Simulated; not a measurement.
**CH9NOSi: geometry relaxation**

- system: CH9NOSi
- method: RKS PBE0-D4/def2-SVP

The input holds or restrains some coordinates. Forces given for the steps count only the free coordinates. Figures and captions count atoms from 1; the log counts them from 0 in places.

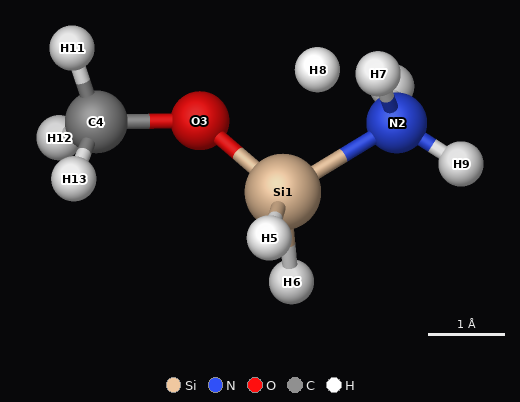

*The structure as given in the input (ball-and-stick view, seen at a tilt; atoms are numbered from 1 in the order of the input).*

Bond lengths as drawn: C–H 1.09 Å, C–O 1.39 Å, H–N 1.01 to 1.21 Å, H–Si 1.44 to 1.49 Å, N–Si 1.83 Å and O–Si 1.61 Å.

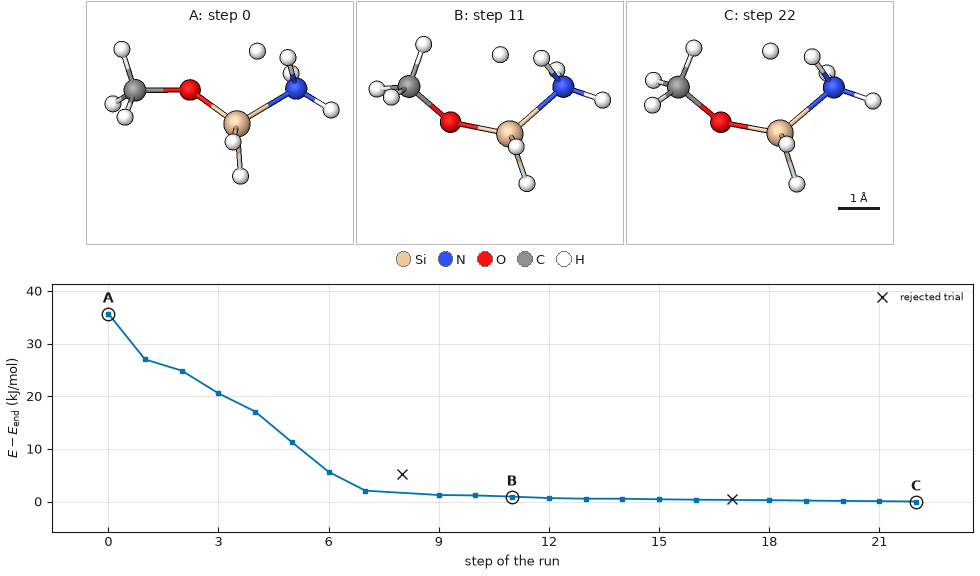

*Frames of the restrained relaxation (ball-and-stick view, seen at a tilt) above the curves, on which the letters mark them (the first geometry is step 0 here and step 1 in the log).*

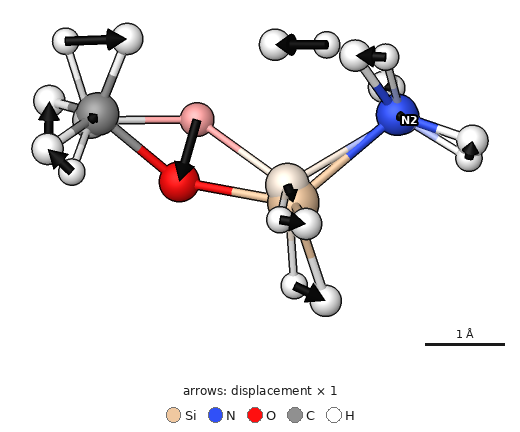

*Start (faint) and end (solid) with the displacements as black arrows, at true length (ball-and-stick view, seen at a tilt). The two geometries are laid on each other by the best rigid fit.*

The largest move after the best rigid fit is that of O3, 0.83 Å. By element the largest moves are O 0.83 Å, H 0.81 Å, Si 0.25 Å, C 0.13 Å, N 0.09 Å. Distances before and after: Si1–H5 1.444 → 1.484 Å, Si1–O3 1.612 → 1.649 Å, O3–C4 1.390 → 1.403 Å, Si1–H6 1.487 → 1.500 Å. Among the angles that change: N2–Si1–O3 99.1° → 114.3°, N2–Si1–H5 123.1° → 109.3°, H7–N2–H10 116.1° → 107.4°. Over 22 geometry steps the energy falls by 35.7 kJ/mol. The largest force component goes from 0.94 to 0.022 eV/Å. The line search rejected the trial steps at points 8, 17 (counted from 0) and went back. (Atoms are counted from 1 in the order of the input.)

These pictures come from the run below.

Input file
```yaml
crystal:
  periodic: [false, false, false]
  atoms:
    - {symbol: Si, position_ang: [-0.278500, -0.505500, 0.564300]}
    - {symbol: N, position_ang: [1.404200, -1.226100, 0.548400]}
    - {symbol: O, position_ang: [-0.218900, 0.309900, -0.825400]}
    - {symbol: C, position_ang: [-1.107500, 1.276200, -1.281100]}
    - {symbol: H, position_ang: [-0.908200, 0.002300, 1.760000]}
    - {symbol: H, position_ang: [-1.097200, -1.713300, 0.276500]}
    - {symbol: H, position_ang: [1.718900, -0.168100, 1.037700]}
    - {symbol: H, position_ang: [1.219400, 0.881300, 1.418800]}
    - {symbol: H, position_ang: [1.522100, -2.054300, 1.117600]}
    - {symbol: H, position_ang: [1.768600, -1.415400, -0.377800]}
    - {symbol: H, position_ang: [-0.565600, 2.209400, -1.452500]}
    - {symbol: H, position_ang: [-1.551000, 0.942800, -2.223800]}
    - {symbol: H, position_ang: [-1.906300, 1.460900, -0.562600]}
basis:
  gaussian: {orbitals: def2-SVP}
hamiltonian: {xc: pbe0, dispersion: d4}
relax: {f_tol: 0.04, max_steps: 150, escape_saddle: false, constraints: [{distance: [0, 7]}, {distance: [1, 6]}, {distance: [0, 1]}, {distance: [6, 7]}]}
```

Run as:
```bash
dft run in.yaml --threads 4 --pin off --events-out ev --progress --plain --max-ram 9574MiB
```

Output
```
Functional definition: PBE0
  name "PBE0"
  cite "Adamo & Barone, J. Chem. Phys. 110, 6158 (1999) doi:10.1063/1.478522"
  cite "Perdew, Burke & Ernzerhof, Phys. Rev. Lett. 77, 3865 (1996) doi:10.1103/PhysRevLett.77.3865"
  parent pbe
  parameter a = 0.25
  parameter kappa = 0.804
  parameter beta = 0.06672455060314922
  exchange = (1 - a)*pbe_x(kappa = kappa, mu = beta*pi^2/3) + a*exact_x
  correlation = pbe_c(beta = beta)
1130 factors; integrals over basis functions are off by at most 3.4e-4 eV
mean field evaluation 1: about -12575.7005 eV, gradient 5.6e1 eV
mean field evaluation 2: about -12570.4096 eV, gradient 7.6e1 eV
mean field evaluation 4: about -12581.8685 eV, gradient 3.1e0 eV
mean field evaluation 8: about -12581.9044 eV, gradient 3.0e-2 eV
mean field -12581.90435876 eV, -462.3764568633 hartree, gradient 6.2e-6 eV, S^2 0.000000; 0 other end points of the search recorded, 0 dependent functions left out
the calculation of the forces begins
reference -12581.90438789 eV, -462.3764579337 hartree; 22, 22 occupied and 83, 83 virtual orbitals, 1130 factors
relax step   1: F+E_penalty+E_count = -12582.10748842 eV  Δ(F+E_penalty+E_count) = +0.000e0 eV  max|allowed force component| = 9.373e-1 eV/Å  Δτ_max = 0.0000 Å  (24 SCF iters, accepted)
  distance Si 0 - H 7 held at 2.212937 Å   reaction = -1.5101e-1 eV/Å
  distance N 1 - H 6 held at 1.207400 Å   reaction = -3.8418e-1 eV/Å
  distance Si 0 - N 1 held at 1.830573 Å   reaction = +3.5405e-1 eV/Å
  distance H 6 - H 7 held at 1.223102 Å   reaction = +8.9118e-1 eV/Å
these checks for a lower state are left out or cut short: starts, cluster_reference, orbital_swaps, neighbouring_geometries, increment
1130 factors; integrals over basis functions are off by at most 3.6e-4 eV
mean field evaluation 16: about -12581.9508 eV, gradient 3.4e0 eV
mean field -12581.99577959 eV, -462.3798165169 hartree, gradient 7.3e-5 eV, S^2 0.000000; 0 other end points of the search recorded, 0 dependent functions left out
[... from here on the field's lines of each further geometry are left out, up to the last ...]
relax step   2: F+E_penalty+E_count = -12582.19766226 eV  Δ(F+E_penalty+E_count) = -9.017e-2 eV  max|allowed force component| = 5.531e-1 eV/Å  Δτ_max = 0.0781 Å  (26 SCF iters, accepted)
relax step   3: F+E_penalty+E_count = -12582.21981294 eV  Δ(F+E_penalty+E_count) = -2.215e-2 eV  max|allowed force component| = 2.187e-1 eV/Å  Δτ_max = 0.0695 Å  (25 SCF iters, accepted)
relax step   4: F+E_penalty+E_count = -12582.26446099 eV  Δ(F+E_penalty+E_count) = -4.465e-2 eV  max|allowed force component| = 4.148e-1 eV/Å  Δτ_max = 0.1838 Å  (28 SCF iters, accepted)
relax step   5: F+E_penalty+E_count = -12582.30023160 eV  Δ(F+E_penalty+E_count) = -3.577e-2 eV  max|allowed force component| = 8.861e-1 eV/Å  Δτ_max = 0.1938 Å  (27 SCF iters, accepted)
relax step   6: F+E_penalty+E_count = -12582.36048669 eV  Δ(F+E_penalty+E_count) = -6.026e-2 eV  max|allowed force component| = 7.945e-1 eV/Å  Δτ_max = 0.1845 Å  (27 SCF iters, accepted)
relax step   7: F+E_penalty+E_count = -12582.41892791 eV  Δ(F+E_penalty+E_count) = -5.844e-2 eV  max|allowed force component| = 5.231e-1 eV/Å  Δτ_max = 0.2000 Å  (27 SCF iters, accepted)
relax step   8: F+E_penalty+E_count = -12582.45592504 eV  Δ(F+E_penalty+E_count) = -3.700e-2 eV  max|allowed force component| = 1.647e-1 eV/Å  Δτ_max = 0.2000 Å  (28 SCF iters, accepted)
relax step   9: F+E_penalty+E_count = -12582.42308616 eV  Δ(F+E_penalty+E_count) = +3.284e-2 eV  max|allowed force component| = 4.787e-1 eV/Å  Δτ_max = 0.1767 Å  (27 SCF iters, rejected (line search))
relax step  10: F+E_penalty+E_count = -12582.46455215 eV  Δ(F+E_penalty+E_count) = -8.627e-3 eV  max|allowed force component| = 1.066e-1 eV/Å  Δτ_max = 0.0620 Å  (24 SCF iters, accepted)
relax step  11: F+E_penalty+E_count = -12582.46542930 eV  Δ(F+E_penalty+E_count) = -8.772e-4 eV  max|allowed force component| = 1.183e-1 eV/Å  Δτ_max = 0.0999 Å  (24 SCF iters, accepted)
relax step  12: F+E_penalty+E_count = -12582.46764690 eV  Δ(F+E_penalty+E_count) = -2.218e-3 eV  max|allowed force component| = 2.296e-1 eV/Å  Δτ_max = 0.1500 Å  (26 SCF iters, accepted)
relax step  13: F+E_penalty+E_count = -12582.47057738 eV  Δ(F+E_penalty+E_count) = -2.930e-3 eV  max|allowed force component| = 1.033e-1 eV/Å  Δτ_max = 0.0583 Å  (25 SCF iters, accepted)
relax step  14: F+E_penalty+E_count = -12582.47177036 eV  Δ(F+E_penalty+E_count) = -1.193e-3 eV  max|allowed force component| = 6.659e-2 eV/Å  Δτ_max = 0.0141 Å  (26 SCF iters, accepted)
relax step  15: F+E_penalty+E_count = -12582.47184258 eV  Δ(F+E_penalty+E_count) = -7.222e-5 eV  max|allowed force component| = 6.980e-2 eV/Å  Δτ_max = 0.0393 Å  (25 SCF iters, accepted)
relax step  16: F+E_penalty+E_count = -12582.47298893 eV  Δ(F+E_penalty+E_count) = -1.146e-3 eV  max|allowed force component| = 8.744e-2 eV/Å  Δτ_max = 0.0583 Å  (24 SCF iters, accepted)
relax step  17: F+E_penalty+E_count = -12582.47380229 eV  Δ(F+E_penalty+E_count) = -8.134e-4 eV  max|allowed force component| = 5.688e-2 eV/Å  Δτ_max = 0.0103 Å  (21 SCF iters, accepted)
relax step  18: F+E_penalty+E_count = -12582.47257585 eV  Δ(F+E_penalty+E_count) = +1.226e-3 eV  max|allowed force component| = 6.072e-2 eV/Å  Δτ_max = 0.0679 Å  (24 SCF iters, rejected (line search))
relax step  19: F+E_penalty+E_count = -12582.47466931 eV  Δ(F+E_penalty+E_count) = -8.670e-4 eV  max|allowed force component| = 1.949e-2 eV/Å  Δτ_max = 0.0328 Å  (23 SCF iters, accepted)
relax step  20: F+E_penalty+E_count = -12582.47551024 eV  Δ(F+E_penalty+E_count) = -8.409e-4 eV  max|allowed force component| = 1.265e-1 eV/Å  Δτ_max = 0.0976 Å  (23 SCF iters, accepted)
relax step  21: F+E_penalty+E_count = -12582.47618921 eV  Δ(F+E_penalty+E_count) = -6.790e-4 eV  max|allowed force component| = 8.615e-2 eV/Å  Δτ_max = 0.0291 Å  (25 SCF iters, accepted)
relax step  22: F+E_penalty+E_count = -12582.47668750 eV  Δ(F+E_penalty+E_count) = -4.983e-4 eV  max|allowed force component| = 6.258e-2 eV/Å  Δτ_max = 0.0301 Å  (23 SCF iters, accepted)
the calculation of the forces begins
reference -12582.27040495 eV, -462.3899088128 hartree; 22, 22 occupied and 83, 83 virtual orbitals, 1130 factors
relax step  23: F+E_penalty+E_count = -12582.47734764 eV  Δ(F+E_penalty+E_count) = -6.601e-4 eV  max|allowed force component| = 2.210e-2 eV/Å  Δτ_max = 0.0273 Å  (24 SCF iters, accepted)
  distance Si 0 - H 7 held at 2.212937 Å   reaction = +7.8571e-2 eV/Å
  distance N 1 - H 6 held at 1.207400 Å   reaction = -3.5295e-1 eV/Å
  distance Si 0 - N 1 held at 1.830573 Å   reaction = -5.1593e-1 eV/Å
  distance H 6 - H 7 held at 1.223102 Å   reaction = +7.5393e-1 eV/Å
1130 factors; integrals over basis functions are off by at most 5.2e-4 eV
mean field -12582.27037630 eV, -462.3899077597 hartree, gradient 8.1e-5 eV, S^2 0.000000; 1 other end points of the search recorded, 0 dependent functions left out
the calculation of the forces begins
reference -12582.27040495 eV, -462.3899088128 hartree; 22, 22 occupied and 83, 83 virtual orbitals, 1130 factors
Total energy: -12582.47737630 eV, -462.3975148694 hartree
Atom 0 at    -0.396205    -0.740626     0.580588 Å, force    -0.452818     0.166879     0.002050 eV/Å
Atom 1 at     1.390916    -1.135754     0.547860 Å, force     0.480438    -0.464534    -0.073121 eV/Å
Atom 2 at    -0.957713    -0.025537    -0.795599 Å, force    -0.002539     0.003373     0.022099 eV/Å
Atom 3 at    -1.005578     1.322955    -1.180056 Å, force    -0.003029     0.009582    -0.000974 eV/Å
Atom 4 at    -0.776775    -0.297998     1.945306 Å, force     0.006971     0.010463    -0.004622 eV/Å
Atom 5 at    -0.968366    -2.118299     0.419039 Å, force    -0.000298     0.001389     0.000270 eV/Å
Atom 6 at     1.495013     0.040158     0.801255 Å, force    -0.382494     0.977193     0.082839 eV/Å
Atom 7 at     0.844832     1.075980     0.819038 Å, force     0.349740    -0.704854    -0.017591 eV/Å
Atom 8 at     1.719672    -1.904838     1.139493 Å, force     0.005525     0.001853    -0.005806 eV/Å
Atom 9 at     1.738180    -1.274888    -0.402861 Å, force    -0.006857     0.003975     0.003246 eV/Å
Atom 10 at    -0.106246     1.869614    -0.848938 Å, force    -0.005932    -0.002024    -0.004987 eV/Å
Atom 11 at    -1.088643     1.365611    -2.277424 Å, force     0.003733     0.004873     0.008791 eV/Å
Atom 12 at    -1.889087     1.823724    -0.747601 Å, force     0.007561    -0.008169    -0.012192 eV/Å
Dipole moment:     0.398349    -0.463615    -0.077750 e Å
```

Trajectory as extended XYZ (Å, eV, eV/Å), 8 of the 23 frames kept, from step=1 to step=23
```
13
Properties=species:S:1:pos:R:3:forces:R:3 step=1 energy=-12582.10749
Si   -0.2785   -0.5055    0.5643    0.4966  -0.7190   0.1412
N     1.4042   -1.2261    0.5484   -0.0546  -0.4591   0.2611
O    -0.2189    0.3099   -0.8254    0.1699   0.5059  -0.9373
C    -1.1075    1.2762   -1.2811    0.2569  -0.0696  -0.0860
H    -0.9082    0.0023    1.7600   -0.2487   0.3982   0.7128
H    -1.0972   -1.7133    0.2765   -0.1614  -0.4576  -0.0199
H     1.7189   -0.1681    1.0377   -0.3741   1.1703   0.4413
H     1.2194    0.8813    1.4188    0.3458  -0.5999  -0.2275
H     1.5221   -2.0543    1.1176    0.1592  -0.3879   0.3243
H     1.7686   -1.4154   -0.3778   -0.0034   0.0380  -0.4688
H    -0.5656    2.2094   -1.4525    0.0366   0.3530  -0.0843
H    -1.5510    0.9428   -2.2238   -0.1990   0.0160  -0.2694
H    -1.9063    1.4609   -0.5626   -0.4238   0.2116   0.2126
13
Properties=species:S:1:pos:R:3:forces:R:3 step=4 energy=-12582.26446
Si   -0.2908   -0.6155    0.5169   -0.3308   0.0272  -0.3880
N     1.4265   -1.2380    0.6359    0.2293  -0.7400  -0.0560
O    -0.3721    0.1575   -0.9473   -0.4148   0.2297   0.1224
C    -1.0972    1.3285   -1.2624    0.2694  -0.1212   0.0068
H    -0.9229   -0.0734    1.7493    0.0567  -0.0174  -0.0517
H    -1.0162   -1.9192    0.2584    0.0806   0.0544   0.1182
H     1.6364   -0.1060    0.9995   -0.2518   1.2931   0.2780
H     1.0985    0.9797    1.1665    0.3176  -0.7266  -0.1498
H     1.6003   -2.0362    1.2556   -0.0254   0.0734  -0.0650
H     1.8253   -1.4351   -0.2872   -0.0686   0.0793   0.0746
H    -0.4011    2.1734   -1.4298   -0.1164  -0.1196   0.0105
H    -1.6803    1.1530   -2.1885    0.1369   0.0552   0.1690
H    -1.8066    1.6314   -0.4667    0.1174  -0.0874  -0.0689
13
Properties=species:S:1:pos:R:3:forces:R:3 step=7 energy=-12582.41893
Si   -0.3742   -0.7456    0.5018   -0.6356  -0.0306   0.1681
N     1.4091   -1.1318    0.6499    0.3555  -0.2912  -0.4007
O    -0.7960   -0.0717   -0.9443    0.0288   0.5231  -0.1409
C    -0.9837    1.3055   -1.2024   -0.0712  -0.0206   0.0696
H    -0.9808   -0.2598    1.7690    0.0777  -0.0282  -0.0105
H    -0.9053   -2.1325    0.2962    0.0185  -0.0756   0.0459
H     1.4740    0.0556    0.8589   -0.3783   1.0676   0.4741
H     0.8048    1.0767    0.9333    0.3674  -0.7474  -0.2867
H     1.7114   -1.8867    1.2734   -0.0053   0.0522  -0.0558
H     1.7804   -1.2775   -0.2921    0.1156  -0.1399   0.0894
H    -0.0363    1.8403   -1.3882    0.0472  -0.1475   0.0922
H    -1.6165    1.4178   -2.0995    0.0160  -0.1480   0.0781
H    -1.4869    1.8097   -0.3559    0.0637  -0.0138  -0.1227
13
Properties=species:S:1:pos:R:3:forces:R:3 step=10 energy=-12582.46455
Si   -0.4158   -0.7792    0.5296   -0.4911   0.0941  -0.0544
N     1.3868   -1.0895    0.6026    0.4840  -0.4561  -0.0282
O    -0.9165   -0.0615   -0.8709    0.0133   0.1066   0.0424
C    -0.9528    1.3048   -1.2002   -0.0073   0.0003  -0.0281
H    -0.9120   -0.3819    1.8695    0.0054   0.0314   0.0098
H    -0.9305   -2.1712    0.3036    0.0478  -0.0020   0.0052
H     1.4079    0.0835    0.8880   -0.4152   1.0530   0.0297
H     0.7128    1.0899    0.8895    0.3894  -0.7265   0.0092
H     1.7297   -1.8344    1.2147   -0.0249  -0.0447  -0.0093
H     1.7993   -1.1988   -0.3255    0.0058   0.0067   0.0059
H     0.0575    1.7152   -1.3663   -0.0201  -0.0279   0.0230
H    -1.5411    1.4128   -2.1252    0.0076  -0.0241   0.0095
H    -1.4254    1.9104   -0.4092    0.0054  -0.0110  -0.0147
13
Properties=species:S:1:pos:R:3:forces:R:3 step=14 energy=-12582.47177
Si   -0.4055   -0.7602    0.5528   -0.4609   0.1525   0.0217
N     1.3908   -1.1113    0.5827    0.4771  -0.4723  -0.0855
O    -0.9378   -0.0424   -0.8333   -0.0037   0.0023  -0.0060
C    -0.9797    1.3129   -1.1938   -0.0278  -0.0178   0.0560
H    -0.8558   -0.3345    1.9026    0.0189  -0.0017  -0.0204
H    -0.9351   -2.1496    0.3541   -0.0059  -0.0043   0.0062
H     1.4538    0.0633    0.8549   -0.4040   1.0217   0.0897
H     0.7793    1.0836    0.8592    0.3800  -0.7190  -0.0131
H     1.7170   -1.8829    1.1731    0.0009   0.0111  -0.0192
H     1.7725   -1.2251   -0.3587   -0.0026  -0.0037   0.0272
H     0.0117    1.7848   -1.1254    0.0666   0.0291   0.0100
H    -1.3501    1.3768   -2.2264   -0.0237  -0.0018  -0.0600
H    -1.6611    1.8847   -0.5417   -0.0150   0.0039  -0.0067
13
Properties=species:S:1:pos:R:3:forces:R:3 step=17 energy=-12582.47380
Si   -0.4046   -0.7553    0.5627   -0.4377   0.1607   0.0204
N     1.3891   -1.1206    0.5737    0.4925  -0.4556  -0.1061
O    -0.9457   -0.0371   -0.8201   -0.0082   0.0009   0.0094
C    -0.9876    1.3153   -1.1907   -0.0246   0.0569  -0.0099
H    -0.8257   -0.3182    1.9167   -0.0030  -0.0008   0.0000
H    -0.9508   -2.1406    0.3797   -0.0022   0.0035  -0.0015
H     1.4671    0.0531    0.8458   -0.4090   1.0124   0.0924
H     0.8005    1.0786    0.8489    0.3808  -0.7103  -0.0171
H     1.7225   -1.8990    1.1503   -0.0135  -0.0051   0.0079
H     1.7620   -1.2255   -0.3716   -0.0050  -0.0039   0.0000
H    -0.0148    1.8122   -1.0325   -0.0449  -0.0156  -0.0032
H    -1.2671    1.3665   -2.2560    0.0225   0.0025   0.0514
H    -1.7448    1.8706   -0.6068    0.0522  -0.0455  -0.0437
13
Properties=species:S:1:pos:R:3:forces:R:3 step=20 energy=-12582.47551
Si   -0.3986   -0.7480    0.5734   -0.4732   0.1742  -0.0063
N     1.3919   -1.1284    0.5560    0.4486  -0.4857  -0.0682
O    -0.9541   -0.0305   -0.8045    0.0009   0.0184   0.0198
C    -0.9977    1.3201   -1.1843    0.0101   0.0621  -0.0425
H    -0.7927   -0.3106    1.9351    0.0062   0.0188   0.0097
H    -0.9692   -2.1264    0.4077    0.0282   0.0045  -0.0127
H     1.4819    0.0465    0.8196   -0.3873   1.0086   0.0774
H     0.8250    1.0781    0.8290    0.3689  -0.7152  -0.0094
H     1.7192   -1.9019    1.1424    0.0132  -0.0043  -0.0003
H     1.7517   -1.2532   -0.3917   -0.0045   0.0021  -0.0062
H    -0.0627    1.8475   -0.9163   -0.1086  -0.0501  -0.0312
H    -1.1573    1.3630   -2.2766    0.0224   0.0098   0.1265
H    -1.8374    1.8440   -0.6895    0.0751  -0.0432  -0.0566
13
Properties=species:S:1:pos:R:3:forces:R:3 step=23 energy=-12582.47735
Si   -0.3962   -0.7406    0.5806   -0.4528   0.1669   0.0021
N     1.3909   -1.1358    0.5479    0.4804  -0.4645  -0.0731
O    -0.9577   -0.0255   -0.7956   -0.0025   0.0034   0.0221
C    -1.0056    1.3230   -1.1801   -0.0030   0.0096  -0.0010
H    -0.7768   -0.2980    1.9453    0.0070   0.0105  -0.0046
H    -0.9684   -2.1183    0.4190   -0.0003   0.0014   0.0003
H     1.4950    0.0402    0.8013   -0.3825   0.9772   0.0828
H     0.8448    1.0760    0.8190    0.3497  -0.7049  -0.0176
H     1.7197   -1.9048    1.1395    0.0055   0.0019  -0.0058
H     1.7382   -1.2749   -0.4029   -0.0069   0.0040   0.0032
H    -0.1062    1.8696   -0.8489   -0.0059  -0.0020  -0.0050
H    -1.0886    1.3656   -2.2774    0.0037   0.0049   0.0088
H    -1.8891    1.8237   -0.7476    0.0076  -0.0082  -0.0122
```

Results in brief

```csv
quantity,value
outcome,converged under the restraints of the input
total energy,−12582.4774 eV
mean-field energy,−12582.2704 eV
dispersion energy,−0.2070 eV
SCF solution under orbital rotations,stable
"largest force (length of the vector) at the end, held atoms and coordinates included",1.053 eV/Å
dipole moment,2.96 D
hardware,"4 threads of Arm Neoverse V1, 23 GiB of memory available, shared host"
wall time,35 s (CPU time 2 min)
peak memory,0.22 GiB
```
